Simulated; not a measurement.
**K2MnF4: the g tensor from first principles**

Wanted: g, the zero-field splitting and the hyperfine couplings of K2MnF4.

Program: an electronic-structure code. Level of theory: DFT, PBE+U, plane-wave PAW, PAW set soft_2, collinear spin, scalar-relativistic. Results are calculated unless marked as measured.

## 1. The starting structure

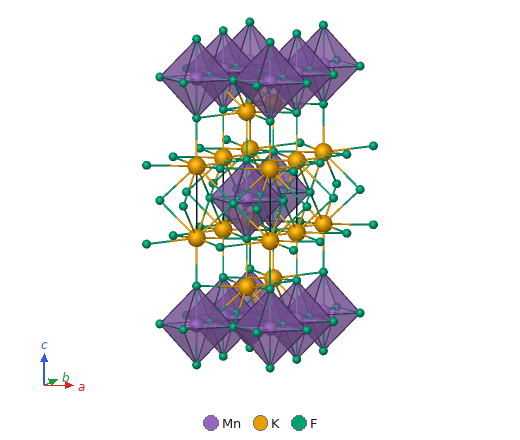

Start, viewed slightly off an axis; manganese purple, potassium orange, fluorine teal. 1×2×1 cells are drawn. This picture shows the conventional cell, with its axes. Some periodic images of atoms are drawn too.

Structure file:

```cif
data_structure
_symmetry_space_group_name_H-M 'P 1'
_symmetry_Int_Tables_number 1
_cell_length_a 7.2267
_cell_length_b 7.2267
_cell_length_c 7.2267
_cell_angle_alpha 146.590
_cell_angle_beta 146.590
_cell_angle_gamma 47.971
_cell_volume 113.96
loop_
_atom_site_label
_atom_site_type_symbol
_atom_site_fract_x
_atom_site_fract_y
_atom_site_fract_z
_atom_site_occupancy
Mn1 Mn 0.00000 0.00000 0.00000 1
K2 K 0.64540 0.64540 0.00000 1
K3 K 0.35460 0.35460 0.00000 1
F4 F 0.00000 0.50000 0.50000 1
F5 F 0.50000 0.00000 0.50000 1
F6 F 0.84024 0.84024 0.00000 1
F7 F 0.15976 0.15976 0.00000 1
```

The structure is a relaxed one from the Materials Project, so its cell can be off by a few per cent.

The primitive cell that is run holds one Mn ion, whose images are parallel to it.

## 2. Ground state and spin-orbit pass

One collinear run gives the spin density, also at the nuclei; a second pass then couples the two spin channels by spin-orbit coupling for several directions of the moment, which gives orbital moments and direction energies. U = 4 eV on Mn is meant to offset the tendency of semilocal functionals to spread the spin.

Contents of input.yaml:

```yaml
crystal:
  lattice:
    - [-2.0772624907, 2.0772624907, 6.6026141414]
    - [2.0772624907, -2.0772624907, 6.6026141414]
    - [2.0772624907, 2.0772624907, -6.6026141414]
  atoms:
    - { symbol: Mn, position: [0.0, 0.0, 0.0], spin: 5.0 }
    - { symbol: K, position: [0.64540044, 0.64540044, 0.0] }
    - { symbol: K, position: [0.35459956, 0.35459956, 0.0] }
    - { symbol: F, position: [0.0, 0.5, 0.5] }
    - { symbol: F, position: [0.5, 0.0, 0.5] }
    - { symbol: F, position: [0.84023654, 0.84023654, 0.0] }
    - { symbol: F, position: [0.15976346, 0.15976346, 0.0] }
magnetization:
  spin_polarized: true
kpoints:
  mp_grid: { grid: [6, 6, 6] }
scf:
  lower_state_search: "off"
  occupations: { method: fermi_dirac, width: 0.01 }
hamiltonian:
  xc: pbe
  hubbard: [{ species: Mn, l: d, u_eff: 4 }]
output:
  efg:
    contact_densities: true
    quadrupole_moments_barn: { Mn: 0.33, K: 0.0603 }
  forces: true
  eigenstates:
    nscf_kmesh: { grid: [6, 6, 6] }
    top_band: c59
    magnetocrystalline_anisotropy:
      directions:
# [... lines on directions and stored grids left out ...]
```

Run with:

```console
> dft run input.yaml --threads 2 --pin off --max-ram 5120MiB --backend cpu --events-out ev --progress --plain --runs-dir out
```

Numbers of over 12 decimals in the logs are rounded to 6 here.

The log of the run:

```text
basis.fft_grid_basis auto: the FFT boxes are laid along the combinations [[1, -1, 0], [0, 1, 0], [1, 0, 1]] of the cell's own vectors, 5.875, 7.227 and 4.155 Å long. The dense box has 40×50×30 points. Along the cell's own vectors, as sized, it would have 50×50×50, 2.08 times as many. Of the 16 symmetry operations that the crystal satisfies within crystal.symmetry.tolerance (time reversal apart; of a slab, those that  [...]
[...]
Engine: dft, x86_64-unknown-linux-gnu
Pseudopotentials: kind: paw
Pseudopotential: Mn, paw, valence charge 15, recommended cutoff 420 eV (normal), Mn.paw
Pseudopotential: K, paw, valence charge 9, recommended cutoff 420 eV (normal), K.paw
Pseudopotential: F, paw, valence charge 7, recommended cutoff 420 eV (normal), F.paw
Functional definition: PBE
  parameter kappa = 0.804
  parameter beta = 0.066725
  exchange = pbe_x(kappa = kappa, mu = beta*pi^2/3)
  correlation = pbe_c(beta = beta)
Crystal: 7 atoms, lattice volume = 113.962 Å³
Basis set: ecut = 420 eV, 2195 PW (Γ), FFT grids on a1−a2, a2, a1+a3, exchange–correlation on 80×100×60 points (8 copies of the dense FFT grid, shifted against one another)
Bands: 40, of which v1, the nominal top of the filled ones, is band 31 counted from 1 (30 counted from 0)
Symmetry: 16 space group operations
Space group: I4/mmm (ITA 139), of the structure as read, at distance tolerance 4.8e-5 Å
Magnetic group: BNS 139.531 (UNI 1191), of the structure as read, at distance tolerance 4.8e-5 Å
k-points: 30 of 216
Non-local potential: Mn, projectors of the file, l = 0: 3, l = 1: 2, l = 2: 3, l = 3: 1
Non-local potential: K, projectors of the file, l = 0: 3, l = 1: 2, l = 2: 2
Non-local potential: F, projectors of the file, l = 0: 2, l = 1: 2, l = 2: 1
PAW form: soft (Blöchl's): semilocal exchange-correlation on the pseudo side does not see the compensation charge
PAW one-centre angular grid: Mn, 590 points (default); XC on 64 Gauss nodes
PAW one-centre angular grid: K, 110 points (default); XC on 64 Gauss nodes
PAW one-centre angular grid: F, 110 points (default); XC on 64 Gauss nodes
Initial density: superposition of atomic densities (chi_scale 0.1, normalization cell, long waves kept (reshape's long-wave potential 0.09 eV rms))
Starting moments: Σ|m| = 5 μB on 1 of 7 sites
Initial wavefunctions: pseudopotential atomic-orbital guess
Functional: x = pbe(κ = 0.804, μ = 0.219515), c = pbe(β = 0.066725)
SCF iter   1: F=—  HF=-10229.650657 eV  |F-HF|=—  |Δ(HF+E_count)|=         —  Δρ=2.64e-1 (↑1.21e-1 ↓2.64e-1)  dr2=1.58e2  dr2_m=6.80e0  M=3.693 μB ∫|m|=3.693 μB  β_m=0.30  ethr=3.10e-3  ⟨swp⟩=8.6  Hψ=10769  notcnv=0  defer=1
preconditioner: auto → Kerker (q_TF=auto, 2.458 Å⁻¹)  [metal: Δε(μ)=0.003 eV  Ē_g=13.561 eV  σ=0.010 eV  W_gap=0.08  n_scr=32 (ndim 8)  ℏωp=24.3 eV  f_vac=0.047  D(μ)=25.89/eV (n_scr^D=532)]
spin=Collinear: Kerker preconditioning applied to the charge; magnetization (m = ρ↑ − ρ↓) channel mixes plain (no charge-response kernel on spin).
SCF iter   2: F=—  HF=-10215.382915 eV  |F-HF|=—  |Δ(HF+E_count)|=    1.43e1  Δρ=2.91e-2 (↑2.84e-2 ↓2.91e-2)  dr2=3.16e0  dr2_m=5.51e-2  M=5.000 μB ∫|m|=5.006 μB  β_m=0.30  ethr=3.10e-3  ⟨swp⟩=4.3  Hψ=6875  notcnv=0  defer=168
preconditioner: auto → Resta (q_TF=auto, 2.458 Å⁻¹)  ε∞=3.5  [insulator: Δε(μ)=1.720 eV  Ē_g=15.507 eV  σ=0.010 eV  W_gap=1.00  n_scr=32 (ndim 8)  ℏωp=24.3 eV  f_vac=0.049  D(μ)=0.00/eV (n_scr^D=0)  ε∞_Penn≈3.5]
spin=Collinear: Resta preconditioning applied to the charge; magnetization (m = ρ↑ − ρ↓) channel mixes plain (no charge-response kernel on spin).
SCF iter   3: F=—  HF=-10214.697760 eV  |F-HF|=—  |Δ(HF+E_count)|=   6.85e-1  Δρ=1.90e-2 (↑1.79e-2 ↓1.90e-2)  dr2=1.55e0  dr2_m=4.47e-2  M=5.000 μB ∫|m|=5.006 μB  β_m=0.30  ethr=3.10e-3  ⟨swp⟩=3.5  Hψ=4682  notcnv=0  defer=177
Mixer restart at iter 3: flushing history
spin-set hold released at iteration 3 (the charge has settled, or the pull on large starting moments outlasts its swing): the magnetisation degrees of freedom join the quasi-Newton model from the next iteration; the mixer history was flushed
SCF iter   4: F=—  HF=-10214.490395 eV  |F-HF|=—  |Δ(HF+E_count)|=   2.07e-1  Δρ=1.30e-2 (↑1.25e-2 ↓1.30e-2)  dr2=8.11e-1  dr2_m=3.01e-2  M=5.000 μB ∫|m|=5.009 μB  β_m=0.60  ethr=2.54e-3  ⟨swp⟩=2.7  Hψ=3396  notcnv=0  defer=177
SCF iter   5: F=—  HF=-10214.411572 eV  |F-HF|=—  |Δ(HF+E_count)|=   7.88e-2  Δρ=4.00e-3 (↑4.00e-3 ↓3.97e-3)  dr2=6.17e-2  dr2_m=4.06e-4  M=5.000 μB ∫|m|=5.009 μB  β_m=0.68  ethr=1.33e-3  ⟨swp⟩=4.2  Hψ=5146  notcnv=0  defer=177
SCF iter   6: F=—  HF=-10214.421569 eV  |F-HF|=—  |Δ(HF+E_count)|=   1.00e-2  Δρ=1.55e-3 (↑1.55e-3 ↓1.41e-3)  dr2=6.46e-3  dr2_m=4.05e-5  M=5.000 μB ∫|m|=5.008 μB  β_m=0.74  ethr=1.01e-4  ⟨swp⟩=4.4  Hψ=5260  notcnv=0  defer=165
SCF iter   7: F=—  HF=-10214.424355 eV  |F-HF|=—  |Δ(HF+E_count)|=   2.79e-3  Δρ=7.07e-4 (↑7.07e-4 ↓6.96e-4)  dr2=1.43e-3  dr2_m=8.09e-6  M=5.000 μB ∫|m|=5.008 μB  β_m=0.67  ethr=1.06e-5  ⟨swp⟩=3.9  Hψ=4447  notcnv=0  defer=165
SCF iter   8: F=—  HF=-10214.424608 eV  |F-HF|=—  |Δ(HF+E_count)|=   2.53e-4  Δρ=2.02e-4 (↑2.02e-4 ↓1.99e-4)  dr2=1.07e-4  dr2_m=8.63e-7  M=5.000 μB ∫|m|=5.008 μB  β_m=0.84  ethr=2.34e-6  ⟨swp⟩=2.4  Hψ=4143  notcnv=0  defer=165
SCF iter   9: F=—  HF=-10214.424916 eV  |F-HF|=—  |Δ(HF+E_count)|=   3.07e-4  Δρ=6.59e-5 (↑6.59e-5 ↓6.28e-5)  dr2=1.51e-5  dr2_m=2.90e-8  M=5.000 μB ∫|m|=5.008 μB  β_m=0.83  ethr=1.75e-7  ⟨swp⟩=2.4  Hψ=4213  notcnv=0  defer=165
SCF iter  10: F=—  HF=-10214.424932 eV  |F-HF|=—  |Δ(HF+E_count)|=   1.62e-5  Δρ=4.59e-5 (↑4.56e-5 ↓4.59e-5)  dr2=5.80e-6  dr2_m=2.67e-8  M=5.000 μB ∫|m|=5.008 μB  β_m=0.70  ethr=2.48e-8  ⟨swp⟩=2.0  Hψ=4037  notcnv=0  defer=165
SCF iter  11: F=—  HF=-10214.424932 eV  |F-HF|=—  |Δ(HF+E_count)|=   3.56e-7  Δρ=1.03e-5 (↑1.03e-5 ↓7.10e-6)  dr2=4.27e-7  dr2_m=1.18e-8  M=5.000 μB ∫|m|=5.008 μB  β_m=0.85  ethr=9.50e-9  ⟨swp⟩=2.0  Hψ=3135  notcnv=0  defer=165
iter 12 met the thresholds in force, and the SCF goes on: an eigenvalue changes by 0.58 meV, over its tolerance of 0.50 meV (output.eigenvalues, Limitations)
SCF iter  12: F=-10214.424933 eV  HF=-10214.424933 eV  |F-HF|=4.07e-8  |Δ(HF+E_count)|=   1.00e-6  Δρ=2.63e-6 (↑2.63e-6 ↓1.79e-6)  dr2=2.82e-8  dr2_m=7.11e-10  M=5.000 μB ∫|m|=5.008 μB  β_m=0.93  ethr=1.64e-10  ⟨swp⟩=16.1  Hψ=17860  notcnv=0
iter 13 met the thresholds in force, and the SCF goes on: an eigenvalue changes by 0.06 meV, over its tolerance of 0.05 meV (output.eigenvalues, Limitations)
SCF iter  13: F=-10214.424933 eV  HF=-10214.424933 eV  |F-HF|=1.09e-9  |Δ(HF+E_count)|=   5.10e-8  Δρ=4.91e-7 (↑4.91e-7 ↓3.91e-7)  dr2=1.18e-9  dr2_m=2.71e-11  M=5.000 μB ∫|m|=5.008 μB  β_m=1.00  ethr=4.62e-11  ⟨swp⟩=5.2  Hψ=12650  notcnv=0
Mixer restart at iter 13: flushing history
SCF iter  14: F=-10214.424933 eV  HF=-10214.424933 eV  |F-HF|=5.07e-10  |Δ(HF+E_count)|=   1.65e-9  Δρ=3.49e-7 (↑3.49e-7 ↓2.36e-7)  dr2=5.62e-10  dr2_m=9.31e-12  M=5.000 μB ∫|m|=5.008 μB  ethr=1.93e-12  ⟨swp⟩=4.3  Hψ=12214  notcnv=0
SCF 1 converged in 14 iterations: F = -10214.424933 eV  dr2 = 5.62e-10
  greatest PAW one-centre occupation: 1.005 electrons in one spin orbital (limit 2), on the Mn atom at site 0 (counted from 0), in its partial waves of l = 1
NSCF: frozen V_eff on 30 k-points
Magnetocrystalline anisotropy: 0 of 30 k-points coupled
Magnetocrystalline anisotropy: 30 of 30 k-points coupled
SCF converged after 14 iterations
an eigenvalue changed by more than its tolerance at an iteration that met the thresholds in force, so the SCF went on 2 times, its first undamped step at iteration 13: the last check found none over its tolerance
Magnetization: 5.0000 μB (33.0000 up, 28.0000 down)
Absolute magnetization: 5.0078 μB (∫|ρ↑−ρ↓|, with the PAW one-centre terms)
Spin contamination: 0.0040 ħ² per cell (⟨S²⟩ above its minimum at these occupations)
Per-site moments (μB) at R_I (Å): [(4.189946, 0.856871), (0.00111599, 1.061303), (0.00111599, 1.061303), (0.056709, 0.856871), (0.056709, 0.856871), (0.030499, 0.870257), (0.030499, 0.870257)]
Free energy (F): -10214.424933 eV
Harris-Foulkes:  -10214.424933 eV  (|F-HF|=5.07e-10)
Internal energy: -10214.424933 eV  (E = F + TS)
E sigma→0 (E₀):  -10214.424933 eV
Fermi energy:    6.804406 eV
[...]
--- Forces (eV/Å), atoms counted from 1 ---
  atom   1  Mn     0.00000000     0.00000000    -0.00000000
  atom   2  K     -0.00000000     0.00000000     0.09616026
  atom   3  K      0.00000000    -0.00000000    -0.09616026
  atom   4  F      0.00000000    -0.00000000    -0.00000000
  atom   5  F      0.00000000     0.00000000    -0.00000000
  atom   6  F      0.00000000    -0.00000000    -0.23291731
  atom   7  F     -0.00000000    -0.00000000     0.23291731
  max |Σ_I F_I| component: 8.13e-20 eV/Å
--- PAW observables at the nuclei: V_zz in 10²¹ V/m², potentials from the cell's mean, atoms counted from 1 ---
  atom   1  Mn V_zz =    -0.599755   η = 0.0000   by run symmetry: allowed   C_q = -4.7857 MHz
            electrostatic potential = -3025.569034 V   contact ρ = 87775.308144 e/Å³   contact ρ_s (e/Å³): all electrons -4.592795, valence +5.267922
[...]
atom   3  K  V_zz =    -1.237553   η = 0.0000   by run symmetry: allowed   C_q = -1.8044 MHz
            electrostatic potential = -2064.814606 V   contact ρ = 34766.553473 e/Å³   contact ρ_s (e/Å³): all electrons +0.014711, valence +0.015409
  atom   4  F  V_zz =    +5.798807   η = 0.1063   by run symmetry: allowed
            electrostatic potential = -736.295638 V   contact ρ = 3126.779670 e/Å³   contact ρ_s (e/Å³): all electrons +0.981366, valence +1.121899
  atom   5  F  V_zz =    +5.798807   η = 0.1063   by run symmetry: allowed
            electrostatic potential = -736.295638 V   contact ρ = 3126.779670 e/Å³   contact ρ_s (e/Å³): all electrons +0.981366, valence +1.121899
  atom   6  F  V_zz =    +2.859438   η = 0.0000   by run symmetry: allowed
            electrostatic potential = -737.072079 V   contact ρ = 3127.031515 e/Å³   contact ρ_s (e/Å³): all electrons +0.408709, valence +0.480052
  atom   7  F  V_zz =    +2.859438   η = 0.0000   by run symmetry: allowed
            electrostatic potential = -737.072079 V   contact ρ = 3127.031515 e/Å³   contact ρ_s (e/Å³): all electrons +0.408709, valence +0.480052
--- Band table (eV; the first three rows and the last of 60) ---
[...]
Occupation matrices written to <dir>
```

Run time: 64 s. Hardware: 2 threads of Intel Xeon Platinum 8375C at 2.90GHz (Ice Lake), shared host; peak memory 0.85 GiB.

The cell carries 5.00 μB, S = 5/2 on each ion. Mn (atom 1) has 6 F at 2.08 to 2.11 Å round it and 4.19 μB in its sphere.

Energies and orbital moments by direction:

| direction | energy (meV) | orbital moment (μB) | on atom 1 (μB) |
| --- | --- | --- | --- |
| [1 0 0] | 0.0000 | 0.0000 | 0.0000 |
| [0 1 0] | 0.0000 | 0.0000 | 0.0000 |
| [0 0 1] | 0.0070 | -0.0003 | -0.0003 |
| [1 1 0] | -0.0001 | 0.0000 | 0.0000 |
| [1 0 1] | 0.0034 | -0.0001 | -0.0001 |
| [0 1 1] | 0.0034 | -0.0001 | -0.0001 |
| [1 1 1] | 0.0022 | -0.0001 | -0.0001 |

With g(n) = 2.0023 + L(n)/S, L and S summed over the cell's ions (S = 5/2), fitted to a symmetric tensor and averaged over the point group, the principal values are:

g = 2.0023, isotropic.

The direction energies per ion, fitted to a tensor and divided by S(S − 1/2), give D = +339 MHz.

Contact couplings, A_iso = (4μ₀/3h) μB g_N μN ρ_s(0)/2S, with the ion's S:

| atom | nucleus | atoms with this value | A_iso (MHz) |
| --- | --- | --- | --- |
| 1 | ⁵⁵Mn | 1 | -150.3 |
| 4 | ¹⁹F | 2 | 122.2 |
| 6 | ¹⁹F | 2 | 50.9 |
| 2 | ³⁹K | 2 | 0.1 |

The ion's own value rests on core polarisation and comes out too small in this program at this level.

## 3. Cost against result

No level is known beforehand to be right for these quantities, so the functional, U and numerical settings are varied. All functionals run on PAW datasets made for PBE.

Times are on 2 threads of Intel Xeon Platinum 8375C at 2.90GHz (Ice Lake), shared host.

| run | mesh | time | moment (μB) | g₁ | g₂ | g₃ | D (MHz) | A_iso ⁵⁵Mn (MHz) | A_iso ¹⁹F (MHz) |
| --- | --- | --- | --- | --- | --- | --- | --- | --- | --- |
| PBE+U Mn 4 eV | 6×6×6 | 64 s | 5.00 | 2.0022 | 2.0023 | 2.0023 | 339 | -150.3 | 122.2 |
| PBE | 6×6×6 | 59 s | 5.00 | 2.0025 | 2.0028 | 2.0028 | 640 | -145.0 | 143.7 |
| PBE+U Mn 6 eV | 6×6×6 | 66 s | 5.00 | 2.0021 | 2.0022 | 2.0022 | 267 | -151.7 | 112.8 |
| r2SCAN | 6×6×6 | 50 s | 5.00 | 2.0022 | 2.0023 | 2.0023 | 339 | -135.6 | 148.4 |
| PBE+U Mn 4 eV, smearing 0.05 eV | 6×6×6 | 65 s | 5.00 | 2.0022 | 2.0023 | 2.0023 | 339 | -150.3 | 122.2 |

## 4. A poor choice and what it does

One setting is now spoilt on purpose, to see whether the program objects and how far the results move.

Changes to input.yaml since step 2:

```diff
@@ -34 +34,3 @@
 # [... lines on directions and stored grids left out ...]
+basis:
+  ecutwfc: 200
```

The log of the run:

```text
Warning: basis.ecutwfc = 200 eV is below the records' recommended 420 eV, and the density's cutoff is lower with it unless basis.ecutrho_ratio is high enough to keep the records' density cutoff: compare with a run at a higher cutoff
[...]
Crystal: 7 atoms, lattice volume = 113.962 Å³
Basis set: ecut = 200 eV, 731 PW (Γ), FFT grids on a1+a3, a2+a3, a3, exchange–correlation on 40×40×72 points (8 copies of the dense FFT grid, shifted against one another)
Bands: 40, of which v1, the nominal top of the filled ones, is band 31 counted from 1 (30 counted from 0)
[... 1 set-up line as in the run before ...]
[...]
k-points: 30 of 216
[...]
Starting moments: Σ|m| = 5 μB on 1 of 7 sites
[...]
Internal energy: -10162.404671 eV  (E = F + TS)
E sigma→0 (E₀):  -10162.404671 eV
Fermi energy:    6.528179 eV
[...]
--- Forces (eV/Å), atoms counted from 1 ---
  atom   1  Mn     0.00000000     0.00000000     0.00000000
  atom   2  K     -0.00000000     0.00000000     0.26635094
  atom   3  K      0.00000000    -0.00000000    -0.26635094
  atom   4  F      0.00000000    -0.00000000    -0.00000000
  atom   5  F      0.00000000     0.00000000    -0.00000000
  atom   6  F      0.00000000     0.00000000    -0.13811405
  atom   7  F      0.00000000     0.00000000     0.13811405
  max |Σ_I F_I| component: 1.11e-16 eV/Å
[...]
atom   1  Mn V_zz =    -0.488467   η = 0.0000   by run symmetry: allowed   C_q = -3.8977 MHz
[...]
atom   4  F  V_zz =    +3.764744   η = 0.0919   by run symmetry: allowed
[...]
atom   5  F  V_zz =    +3.764744   η = 0.0919   by run symmetry: allowed
[...]
--- Band table (eV; the first three rows and the last of 60) ---
[...]
Occupation matrices written to <dir>
[key lines of the parts left out:]
SCF converged after 11 iterations
Magnetization: 5.0000 μB (33.0000 up, 28.0000 down)
Free energy (F): -10162.404671 eV
```

It took 54 s on 2 threads; peak memory 0.51 GiB; 1.7 min of CPU time.

The run ends with a warning (cutoff below recommended), and it is unsound (the cutoff lies far under what the files want): g averages 2.0025 against 2.0023 and A_iso on Mn (atom 1) is -170.8 MHz against -150.3. The fix: keep the cutoff that the datasets recommend.

## 5. Outcome

| Quantity | Value |
| --- | --- |
| spin | S = 5/2 on Mn (as for Mn²⁺ high-spin d⁵), 6 F at 2.08 to 2.11 Å |
| g | 2.0023 (mean; the three values lie within 0.0002) |
| D | +339 MHz |
| A_iso on Mn, atom 1 | -150.3 MHz (⁵⁵Mn) |
| A_iso on F, atom 4 | 122.2 MHz (¹⁹F) |
| A_iso on F, atom 6 | 50.9 MHz (¹⁹F) |
| A_iso on K, atom 2 | 0.1 MHz (³⁹K), unsettled: 0.0 to 0.1 over the runs |

As a paramagnet of local spins, K2MnF4 has S = 5/2 on each ion and g = 2.0023 (mean; the three values lie within 0.0002), with D = +339 MHz (PBE+U Mn 4 eV); the run puts the contact coupling on Mn at -150 MHz. The shift from the free-electron value is small, as for a half-filled shell without orbital momentum. D > 0: the spin prefers the plane across the main axis. The mean g shift is +0.000 at U = 0 eV, -0.000 at U = 4 eV and -0.000 at U = 6 eV. The run with smearing 0.05 eV moves g by less than 0.0001. Over the levels the principal g values move by up to 0.0006. Over the levels whose D holds up it spans +267 MHz to +640 MHz. Orbital moments are counted in the atomic spheres alone. The contact coupling of a d ion comes from core polarisation, which the runs underestimate, at times by more than half, by the functional and perhaps by the program's treatment of the core; the orbital part of the hyperfine coupling isn't included. The parallel pattern is a device, not a claim about the crystal's order. In it the couplings also hold the fields sent by neighbouring ions, which cancel in part in other patterns, so they aren't those of a dilute ion. In a concentrated magnet the direction energies also hold anisotropic exchange, and the dipolar anisotropy, which can be as large as this, is left out, so the crystal's easy axis can differ.

[Logs are printed without paths, hosts, clocks, repeated set-up lines and the standing remarks that a program may print on its own settings, such as how far it seeks lower states.]

[Hosts, paths, dates, database ids (printed as entryN), source tags and the programs' standing remarks are cut or masked in the printed files.]

[A later check with an all-electron program, on Mn²⁺ in one crystal, gave about the same coupling, so for Mn the shortfall against experiment is probably not the program's treatment of the core; other ions were not checked so.]
